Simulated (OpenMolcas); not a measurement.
**Run report: V⁴⁺, multiconfigurational calculation**

- system: V⁴⁺, among 4 point charges of −1 e at 1.98 Å, tetrahedron (Td), whose field is part of the energies.
- method: state-averaged CASSCF, active space 1 electron in the shell 3d, basis ANO-RCC-VDZP, DKH2 scalar Hamiltonian, spin-orbit coupling by RASSI with atomic mean-field integrals (OpenMolcas)

## Results in brief

- outcome: converged
- energy of the lowest spin-free term: −948.96490 hartree
- energy of the lowest spin-orbit level: −948.96532 hartree
- largest spread among components of a term: 0.0 cm⁻¹
- hardware: 1 thread of Arm Neoverse V1, 112 GiB of memory available, shared host
- wall time: 1.6 s

## Notes

To bear in mind: point charges lack covalency, field too small at true ligand charges.

## Input
```
&GATEWAY
Coord
1

V 0.0 0.0 0.0
Basis=ANO-RCC-VDZP
Group=NoSym
NoMove
AngMom=0.0 0.0 0.0
AMFI
XField
4 Angstrom 0
1.143154 1.143154 1.143154 -1.000000
1.143154 -1.143154 -1.143154 -1.000000
-1.143154 1.143154 -1.143154 -1.000000
-1.143154 -1.143154 1.143154 -1.000000
&SEWARD
&RASSCF
FileOrb=start.orb
Symmetry=1
Spin=2
nActEl=1 0 0
Inactive=9
Ras2=5
CIRoot=5 5 1
SDav=5
CIMx=300
Iter=120 100
PrWF=0.3
OrbListing=Nothing
MaxOrb=0
>>> COPY $Project.JobIph JOB001
&RASSI
NrOfJobIphs=1 5
1 2 3 4 5
IphNames
JOB001
EJob
SpinOrbit
DIPRint=1.0
SOCoupling=1000.0
Subsets=2
Property=9
'ANGMOM' 1 'ANGMOM' 2 'ANGMOM' 3 'MLTPL  1' 1 'MLTPL  1' 2 'MLTPL  1' 3
'AMFI' 1 'AMFI' 2 'AMFI' 3
SOProperty=3
'ANGMOM' 1 'ANGMOM' 2 'ANGMOM' 3
```

The file start.orb holds starting orbitals from an earlier step. A driver script formed the levels outside the program, from RASSI's spin-orbit matrix and the active-space energies, averaged over the components of each term or state.

Command:
```bash
OMP_NUM_THREADS=1 MOLCAS_MEM=1689 MOLCAS_PROJECT=a pymolcas a.inp > a.log  # once for each step of the input, in one work folder
```

## Log (extracts)
```
--- SEWARD ---
Basis set label: V.ANO-RCC...5S4P2D1F.

      Electronic valence basis set:
      ------------------
      Associated Effective Charge  23.000000 au
      Associated Actual Charge     23.000000 au
      Nuclear Model: Point charge

      Shell  nPrim  nBasis  Cartesian Spherical Contaminant
         s      21       5        X
         p      15       4        X
         d      10       2                 X
         f       6       1                 X
                  Relativistic Douglas-Kroll-Hess integrals:
                    - DKH order of Hamiltonian: 2
                    - DKH order of Properties : 0
                  Atomic mean-field integrals
--- RASSCF ---
Wave function specifications:
      -----------------------------

      Number of closed shell electrons          18
      Number of electrons in active shells       1
      Max number of holes in RAS1 space          0
      Max nr of electrons in RAS3 space          0
      Number of inactive orbitals                9
      Number of active orbitals                  5
      Number of secondary orbitals              20
      Spin quantum number                      0.5
      State symmetry                             1
Orbital specifications:
      -----------------------

      Symmetry species                           1
                                                 a
      Frozen orbitals                            0
      Inactive orbitals                          9
      Active orbitals                            5
      RAS1 orbitals                              0
      RAS2 orbitals                              5
      RAS3 orbitals                              0
      Secondary orbitals                        20
      Deleted orbitals                           0
      Number of basis functions                 34
      Number of CSFs                             5
      Number of root(s) required                 5
      Iter CI   SX   CI       RASSCF       Energy    max ROT     max BLB   max BLB  Level Ln srch  Step   QN
          iter iter root      energy       change     param      element    value   shift minimum  type update
 Nr of preliminary CI iterations:   1
        1   1    7    0  -948.68586094    0.00E+00  -3.37E-01*   7  20 1 -5.27E-01*  0.00   0.00    SX    NO
        2   1    6    0  -948.95798709   -2.72E-01* -5.38E-02    8  21 1  8.29E-02*  0.04   0.00    SX    NO
        3   1    5    0  -948.96190679   -3.92E-03*  2.49E-02    9  22 1 -1.24E-02*  0.00   0.00    SX    NO
        4   1    5    0  -948.96228518   -3.78E-04*  1.01E-02    9  22 1  5.14E-03*  0.01   0.00    SX    NO
        5   1    5    0  -948.96234449   -5.93E-05* -2.73E-03    9  22 1 -1.96E-03*  0.01   0.70    QN   YES
        6   1    4    0  -948.96235857   -1.41E-05* -6.08E-04    9  22 1 -9.87E-05   0.01   0.99    QN   YES
        7   1    4    0  -948.96235867   -9.75E-08*  2.12E-04    8  21 1  7.22E-05   0.01   0.64    QN   YES
        8   1    3    0  -948.96235871   -4.61E-08* -4.13E-06    8  13 1  1.67E-05   0.01   1.01    QN   YES
        9   1    3    0  -948.96235871   -2.89E-10   2.04E-06    7  11 1  5.46E-06   0.01   1.41    QN   YES
      Convergence after  9 iterations
       10   1    3    0  -948.96235871   -3.21E-11   2.04E-06   12  25 1  1.35E-07   0.01   1.41    QN   YES
      Natural orbitals and occupation numbers for root  1
      sym 1:   0.000000   0.000000   1.000000   0.000000   0.000000
      Natural orbitals and occupation numbers for root  2
      sym 1:  -0.000000   0.000000   1.000000   0.000000   0.000000
      Natural orbitals and occupation numbers for root  3
      sym 1:   0.000000   1.000000   0.000000   0.000000   0.000000
::    RASSCF root number  1 Total energy:   -948.96489672
::    RASSCF root number  2 Total energy:   -948.96489672
::    RASSCF root number  3 Total energy:   -948.96066671
::    RASSCF root number  4 Total energy:   -948.96066671
::    RASSCF root number  5 Total energy:   -948.96066671
--- RASSI ---
SPIN-FREE ENERGIES:
  (Shifted by EMIN (a.u.) =       -948.9648967162)

 SF State       Relative EMIN(au)   Rel lowest level(eV)    D:o, cm**(-1)      L_eff

     1             0.0000000000        0.0000000000              0.0000         2.0
     2             0.0000000000        0.0000000000              0.0000         2.0
     3             0.0042300032        0.1151042519            928.3784         2.0
     4             0.0042300032        0.1151042519            928.3784         2.0
     5             0.0042300032        0.1151042519            928.3784         2.0
     Dipole printing threshold changed to   1.00000000E+00

++ Dipole transition strengths (spin-free states):
   -----------------------------------------------
     for osc. strength at least  1.00000000E+00

  ( Max oscillator strength is only    2.9273882104415762E-009 )
--
Eigenvalues of complex Hamiltonian:
   -----------------------------------
  (Shifted by EMIN (a.u.) =       -948.9648967162)

 SO State       Relative EMIN(au)   Rel lowest level(eV)    D:o, cm**(-1)     J-value

     1            -0.0004240603        0.0000000000              0.0000         1.3
     2            -0.0004240603        0.0000000000              0.0000         1.5
     3            -0.0004240603        0.0000000000              0.0000         1.4
     4            -0.0004240603        0.0000000000              0.0000         1.6
     5             0.0041148791        0.1235108309            996.1820         1.2
     6             0.0041148791        0.1235108309            996.1820         1.2
     7             0.0041148791        0.1235108309            996.1820         2.2
     8             0.0041148791        0.1235108309            996.1820         2.2
     9             0.0053083721        0.1559874322           1258.1235         2.0
    10             0.0053083721        0.1559874322           1258.1235         2.0
Weights of the five most important spin-orbit-free states for each spin-orbit state.

 SO State  Total energy (au)           Spin-free states, spin, and weights
 -------------------------------------------------------------------------------------------------------
    1        -0.000424       2 0.5  0.6015    1 0.5  0.3050    5 0.5  0.0454    4 0.5  0.0277    3 0.5  0.0203
    2        -0.000424       1 0.5  0.4688    2 0.5  0.4378    4 0.5  0.0416    5 0.5  0.0326    3 0.5  0.0193
    3        -0.000424       2 0.5  0.4958    1 0.5  0.4107    3 0.5  0.0392    5 0.5  0.0308    4 0.5  0.0234
    4        -0.000424       1 0.5  0.6286    2 0.5  0.2780    3 0.5  0.0458    4 0.5  0.0318    5 0.5  0.0159
    5         0.004115       5 0.5  0.6036    3 0.5  0.1627    4 0.5  0.1402    2 0.5  0.0922    1 0.5  0.0012
    6         0.004115       5 0.5  0.6037    3 0.5  0.1622    4 0.5  0.1407    2 0.5  0.0922    1 0.5  0.0012
    7         0.004115       4 0.5  0.4637    3 0.5  0.4421    1 0.5  0.0922    2 0.5  0.0012    5 0.5  0.0007
    8         0.004115       4 0.5  0.4641    3 0.5  0.4417    1 0.5  0.0922    2 0.5  0.0012    5 0.5  0.0007
    9         0.005308       5 0.5  0.3333    4 0.5  0.3333    3 0.5  0.3333    2 0.5  0.0000    1 0.5  0.0000
   10         0.005308       3 0.5  0.3333    4 0.5  0.3333    5 0.5  0.3333    2 0.5  0.0000    1 0.5  0.0000
 -------------------------------------------------------------------------------------------------------
```

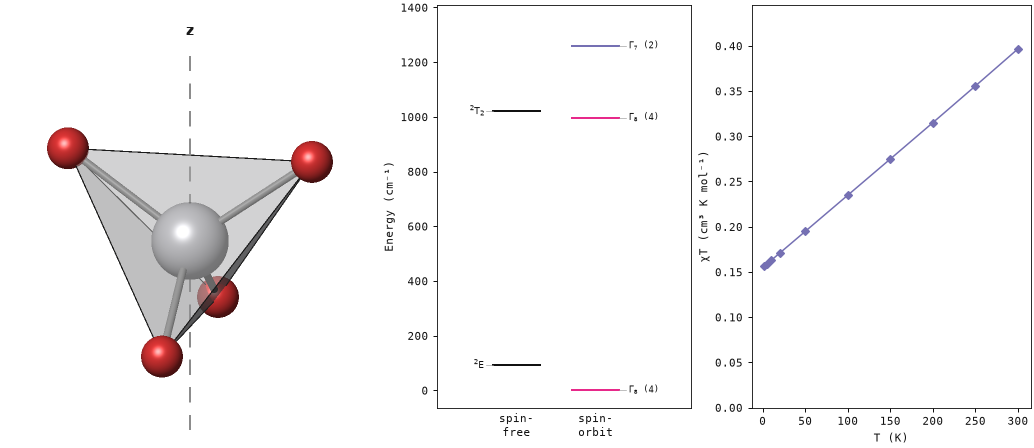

*V⁴⁺ (3d) among 4 point charges of −1 e at 1.98 Å, arranged as: tetrahedron (Td), with its levels and susceptibility. Labels give the representation in O, Td, D4 or D3 as the site allows (double group for half-integer spin) where it could be assigned and, in brackets, the degeneracy; spin-free states, where drawn, share the zero of the spin-orbit levels. Powder susceptibility by Van Vleck's formula.*

The ground level is Γ₈, 4-fold degenerate, 100 % from states of spin multiplicity 2. The next level lies at 996 cm⁻¹ (Γ₈). The lowest spin-free state is ²E, from the free-ion D term; of the same spin there follows at 928 cm⁻¹ (²T₂) above it. A ligand-field fit to the spin-free states gives |10Dq| = 928 cm⁻¹. χT is 0.156 cm³ K mol⁻¹ at 2 K and 0.397 at 300 K, an effective moment of 1.78 μB.
